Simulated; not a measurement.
## InP: geometry relaxation

System: InP (2 atoms in the cell).
Method: DFT PBE, scalar-relativistic, plane waves, PAW, no spin polarisation.

The structure was made by swapping elements on the sites of another compound; it need not be a known phase. It belongs to a series of runs on one base structure; here: Al -> In on all its sites, cell and atoms relaxed.

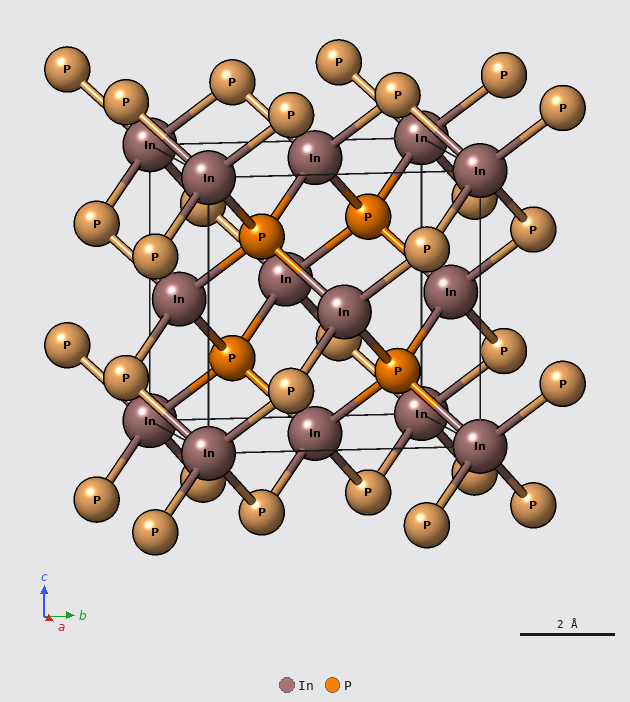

Fig. 1: The input geometry (ball-and-stick view of the cell 4 times as large as that of the calculation, set on its symmetry axes, seen slightly off an axis; neighbours outside the cell are drawn fainter).

### Input file
```yaml
crystal:
  lattice:
    - [0.0, 2.980176896, 2.980176896]
    - [2.980176896, 0.0, 2.980176896]
    - [2.980176896, 2.980176896, 0.0]
  atoms:
    - { symbol: In, position: [0.0, 0.0, 0.0] }
    - { symbol: P, position: [0.75, 0.75, 0.75] }
basis:
  ecutwfc: 420
kpoints:
  mp_grid: { grid: [10, 10, 10] }
hamiltonian:
  xc: pbe
scf:
  occupations: { method: gaussian, width: 0.02 }
output:
  forces: true
  stress: true
  eigenvalues: true
relax:
  adjacent_minimum: "off"
  f_tol: 0.01
  max_steps: 60
  cell: { stress_tol: 0.1 }
```

Run on 1 thread of Intel Xeon (Sapphire Rapids), 176 GiB of memory available, shared host.

Launch command:
```bash
dft run input.yaml --threads 1 --pin off --max-ram 2560MiB --backend cpu --events-out ev --progress --plain --runs-dir out
```

### The program's output
```
Engine: dft, x86_64-unknown-linux-gnu
Pseudopotentials: kind: paw
Pseudopotential: In, paw, valence charge 13, recommended cutoff 420 eV (normal), In.paw
Pseudopotential: P, paw, valence charge 5, recommended cutoff 420 eV (normal), P.paw
Functional definition: PBE
  parameter kappa = 0.804
  parameter beta = 0.06672455060314922
  exchange = pbe_x(kappa = kappa, mu = beta*pi^2/3)
  correlation = pbe_c(beta = beta)
Crystal: 2 atoms, lattice volume = 52.937 Å³
Basis set: ecut = 420 eV, 1037 PW (Γ), exchange–correlation on 60×60×60 points (8 copies of the dense FFT grid, shifted against one another)
Bands: 13, of which v1, the nominal top of the filled ones, is band 9 counted from 1 (8 counted from 0)
Symmetry: 24 space group operations
Space group: F-43m (ITA 216), of the structure as read, at distance tolerance 3.8e-5 Å
k-points: 47 of 1000 (time reversal used)
Non-local potential: In, projectors of the file, l = 0: 2, l = 1: 2, l = 2: 2, l = 3: 2
Non-local potential: P, projectors of the file, l = 0: 2, l = 1: 2, l = 2: 2
PAW form: soft (Blöchl's): semilocal exchange-correlation on the pseudo side does not see the compensation charge
PAW one-centre angular grid: In, 590 points (default); XC on 64 Gauss nodes
PAW one-centre angular grid: P, 110 points (default); XC on 64 Gauss nodes
Initial density: superposition of atomic densities (neutral atoms: chi_scale 0, normalization atom), corrected by the library's trained network
Initial wavefunctions: pseudopotential atomic-orbital guess
Functional: x = pbe(κ = 0.804, μ = 0.2195149727645171), c = pbe(β = 0.06672455060314922)
SCF iter   1: F=—  HF=-6354.010574 eV  |F-HF|=—  |Δ(HF+E_count)|=         —  Δρ=1.95e-3  dr2=4.54e-3  ethr=1.77e-3  ⟨swp⟩=6.7  Hψ=4202  notcnv=0
preconditioner: auto → none  [insulator: Δε(μ)=0.425 eV  Ē_g=14.543 eV  σ=0.020 eV  W_gap=1.00  n_scr=14 (ndim 8)  ℏωp=21.7 eV  f_vac=0.030  D(μ)=0.00/eV (n_scr^D=0)  ε∞_Penn≈3.2]
SCF iter   2: F=—  HF=-6354.008442 eV  |F-HF|=—  |Δ(HF+E_count)|=   2.13e-3  Δρ=1.14e-3  dr2=7.22e-4  ethr=2.52e-5  ⟨swp⟩=3.0  Hψ=1747  notcnv=0
SCF iter   3: F=—  HF=-6354.008273 eV  |F-HF|=—  |Δ(HF+E_count)|=   1.69e-4  Δρ=3.45e-4  dr2=7.02e-5  ethr=4.01e-6  ⟨swp⟩=2.0  Hψ=1073  notcnv=0
SCF iter   4: F=—  HF=-6354.008333 eV  |F-HF|=—  |Δ(HF+E_count)|=   6.07e-5  Δρ=1.02e-4  dr2=4.67e-6  ethr=3.90e-7  ⟨swp⟩=3.0  Hψ=1207  notcnv=0
SCF iter   5: F=—  HF=-6354.008339 eV  |F-HF|=—  |Δ(HF+E_count)|=   5.43e-6  Δρ=7.28e-5  dr2=2.37e-6  ethr=2.60e-8  ⟨swp⟩=2.0  Hψ=1035  notcnv=0
SCF iter   6: F=-6354.008338 eV  HF=-6354.008338 eV  |F-HF|=6.60e-9  |Δ(HF+E_count)|=   6.69e-7  Δρ=7.87e-6  dr2=2.52e-8  ethr=5.56e-10  ⟨swp⟩=5.0  Hψ=3442  notcnv=0
SCF 1 converged in 6 iterations: F = -6354.008338 eV  dr2 = 2.52e-8
  greatest PAW one-centre occupation: 0.981 electrons in one spin orbital (limit 2), on the In atom at site 0 (counted from 0), in its partial waves of l = 2
relax step   1: F+E_penalty+E_count = -6354.00833819 eV  Δ(F+E_penalty+E_count) = +0.000e0 eV  max|allowed force component| = 2.220e-16 eV/Å  Δτ_max = 0.0000 Å  P = -0.028 GPa  Ω = 52.937 Å³  (6 SCF iters, dr2 threshold 1.00e-7 eV, accepted)
Initial density: handed on by an earlier stage of this run
Initial wavefunctions: pseudopotential atomic-orbital guess (no wavefunctions were taken with the density)
iter 1 solved again at ethr=1.11e-6 eV; its pass at ethr=3.10e-3 eV (dr2=2.00e-4 eV) is discarded
SCF iter   1: F=—  HF=-6354.008335 eV  |F-HF|=—  |Δ(HF+E_count)|=         —  Δρ=1.05e-5  dr2=3.80e-8  ethr=1.11e-6  ⟨swp⟩=3.2  Hψ=5721  notcnv=0
eigensolver tolerance schedule: the retry pair's looser diagonalisation over-reported the residual by 5272.05 of it (diagonalisation noise at an unbounded share of the residual, at the tolerance the schedule requests for it); recorded, not acted on — ethr = c·dr2/N_el stays at c = 1.0e-1
preconditioner: auto → none  [insulator: Δε(μ)=0.440 eV  Ē_g=14.528 eV  σ=0.020 eV  W_gap=1.00  n_scr=14 (ndim 8)  ℏωp=21.7 eV  f_vac=0.019  D(μ)=0.00/eV (n_scr^D=0)  ε∞_Penn≈3.2]
SCF iter   2: F=—  HF=-6354.008338 eV  |F-HF|=—  |Δ(HF+E_count)|=   2.98e-6  Δρ=3.36e-6  dr2=4.03e-9  ethr=2.11e-10  ⟨swp⟩=3.4  Hψ=1439  notcnv=0
SCF iter   3: F=—  HF=-6354.008338 eV  |F-HF|=—  |Δ(HF+E_count)|=   2.13e-9  Δρ=1.45e-6  dr2=7.75e-10  ethr=2.24e-11  ⟨swp⟩=2.0  Hψ=1001  notcnv=0
SCF iter   4: F=—  HF=-6354.008338 eV  |F-HF|=—  |Δ(HF+E_count)|=   2.38e-9  Δρ=4.01e-7  dr2=1.64e-10  ethr=4.30e-12  ⟨swp⟩=2.1  Hψ=825  notcnv=0
SCF iter   5: F=-6354.008338 eV  HF=-6354.008338 eV  |F-HF|=2.73e-12  |Δ(HF+E_count)|=  1.28e-10  Δρ=1.82e-7  dr2=1.09e-11  ethr=1.00e-12  ⟨swp⟩=6.0  Hψ=2765  notcnv=0
SCF 2 converged in 5 iterations: F = -6354.008338 eV  dr2 = 1.09e-11
relax step   2: F+E_penalty+E_count = -6354.00833820 eV  Δ(F+E_penalty+E_count) = -1.276e-8 eV  max|allowed force component| = 2.498e-16 eV/Å  Δτ_max = 0.0000 Å  P = -0.028 GPa  Ω = 52.937 Å³  stress off target by 2.81e-2 GPa  SCF on the basis re-selected at this cell (its energy is not comparable with the rows above)  (5 SCF iters)
```

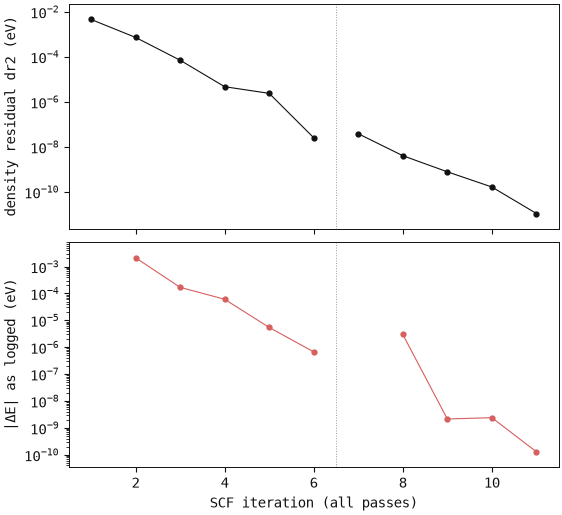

Fig. 2: Convergence of the self-consistent field: density residual dr2 and size of the energy change against the SCF iteration. The dotted lines part the SCF passes of the relaxation: geometry steps, rejected trials and re-solves on a re-selected basis. The passes take 6 and 5 iterations.

```
basis re-selected at this cell: Δ(F+E_penalty+E_count) = -1.276e-8 eV, ΔP = +0.000 GPa vs the last step (what re-selecting the basis moved, of the pressure what is left beyond the Pulay correction that the steps carried, after the strain that the cell walked since its last selection, with what the two solves' SCF thresholds leave and, on support functions, any second-order correction that the steps lacked; it is no measure of the basis error at this ecutwfc). This SCF's stress stands 2.81e-2 GPa from its target on what of the cell is left free (relax.cell.stress_tol is 1.00e-1 GPa) and its largest allowed force component is 2.50e-16 eV/Å (relax.f_tol is 1.00e-2 eV/Å): within both
SCF converged after 5 iterations
Free energy (F): -6354.008338 eV
Harris-Foulkes:  -6354.008338 eV  (|F-HF|=2.73e-12)
Internal energy: -6354.008338 eV  (E = F + TS)
E sigma→0 (E₀):  -6354.008338 eV
Fermi energy:    6.592800 eV
--- Per-component energies (eV) ---
  E_band       = -61.268050
  E_kinetic    = 312.180084
  E_local      = -1428.551911  (includes V_loc(G=0)·N_el)
  E_nonlocal   = 401.287920
  E_hartree    = 562.558158
  E_xc         = -275.994800
  E_vxc        = -159.055239  (∫ρ·V_xc dr)
  E_paw        = -4725.127651  (= ΣΔE_a)
  E_vpaw       = -312.245378  (= ΣTr[D̂ρ^β])
  E_aug_tail   = 0.000028  (compensation charges beyond the density's cutoff)
  E_ewald      = -1200.360166
  E_smearing   = -0.000000  (= −TS)
  E_closure    = -0.000000  (closes the sum)
  Σ components = -6354.008338   (vs F -6354.008338, Δ=0.00e0)
--- Forces (eV/Å), atoms counted from 1 ---
  atom   1  In    -0.00000000     0.00000000     0.00000000
  atom   2  P      0.00000000    -0.00000000     0.00000000
  max |Σ_I F_I| component: 4.16e-17 eV/Å
--- Stress (GPa, compression-positive) ---
       -0.028140      -0.000000      -0.000000
        0.000000      -0.028140       0.000000
       -0.000000       0.000000      -0.028140
  P = ⅓ Tr σ = -0.0281 GPa (-0.281 kbar)
--- Band table (eV; the first three rows and the last of 47) ---
  k-point 0: bands = ["-7.7216", "-7.7216", "-7.7216", "-7.5931", "-7.5931", "-4.8112", "6.3722", "6.3722", "6.3722", "6.8124", "10.4595", "10.4595", "10.4595"]
  k-point 1: bands = ["-7.7315", "-7.7175", "-7.7175", "-7.5931", "-7.5931", "-4.7053", "5.1852", "6.2587", "6.2587", "7.6675", "10.5029", "10.6343", "10.6343"]
  k-point 2: bands = ["-7.7567", "-7.7075", "-7.7075", "-7.5921", "-7.5921", "-4.4016", "3.7286", "5.9990", "5.9990", "8.0436", "10.9894", "10.9894", "11.0513"]
  k-point 46: bands = ["-7.8513", "-7.6673", "-7.6403", "-7.6125", "-7.5779", "-2.5944", "0.9608", "3.6781", "3.7259", "10.1622", "10.2575", "12.3862", "12.9039"]
--- Relaxed structure (1 steps of the walk, 1 accepted, 1 SCFs on fresh bases) ---
  F+E_penalty+E_count = -6354.00833820 eV   max|allowed force component| = 2.498e-16 eV/Å   (the final SCF, on the basis selected at the relaxed cell)
  cell:  # Å, volume = 52.9366 Å³
    - [0.0, 2.980176896, 2.980176896]
    - [2.980176896, 0.0, 2.980176896]
    - [2.980176896, 2.980176896, 0.0]
  atoms:
    - { symbol: In, position: [0.0, 0.0, 0.0] }
    - { symbol: P, position: [0.75, 0.75, 0.75] }
```

### Trajectory as extended XYZ (Å, eV, eV/Å), 2 frames, from step=1 to step=2
```
2
Lattice="0.0000 2.9802 2.9802 2.9802 0.0000 2.9802 2.9802 2.9802 0.0000" Properties=species:S:1:pos:R:3:forces:R:3 step=1 energy=-6354.00834 pressure_GPa=-0.03
In    0.0000    0.0000    0.0000    0.0000   0.0000   0.0000
P     4.4703    4.4703    4.4703    0.0000   0.0000   0.0000
2
Lattice="0.0000 2.9802 2.9802 2.9802 0.0000 2.9802 2.9802 2.9802 0.0000" Properties=species:S:1:pos:R:3:forces:R:3 step=2 energy=-6354.00834 pressure_GPa=-0.03
In    0.0000    0.0000    0.0000    0.0000   0.0000   0.0000
P     4.4703    4.4703    4.4703    0.0000   0.0000   0.0000
```

### Key numbers

```json
{"quantity": "outcome", "value": "converged"}
{"quantity": "space group (tolerance 0.01 Å)", "value": "F-43m (216)"}
{"quantity": "electrons treated", "value": "18"}
{"quantity": "free energy", "value": "−6354.0083 eV"}
{"quantity": "Fermi energy", "value": "6.593 eV"}
{"quantity": "gap on the k-point mesh", "value": "0.44 eV"}
{"quantity": "pressure", "value": "−0.03 GPa"}
{"quantity": "final volume", "value": "52.94 Å³"}
{"quantity": "largest force (length of the vector) at the end", "value": "under 0.001 eV/Å"}
{"quantity": "final cell", "value": "a = 4.215 Å, b = 4.215 Å, c = 4.215 Å, α = 60.00°, β = 60.00°, γ = 60.00°"}
{"quantity": "wall time", "value": "6.1 s"}
{"quantity": "peak memory", "value": "0.41 GiB"}
```
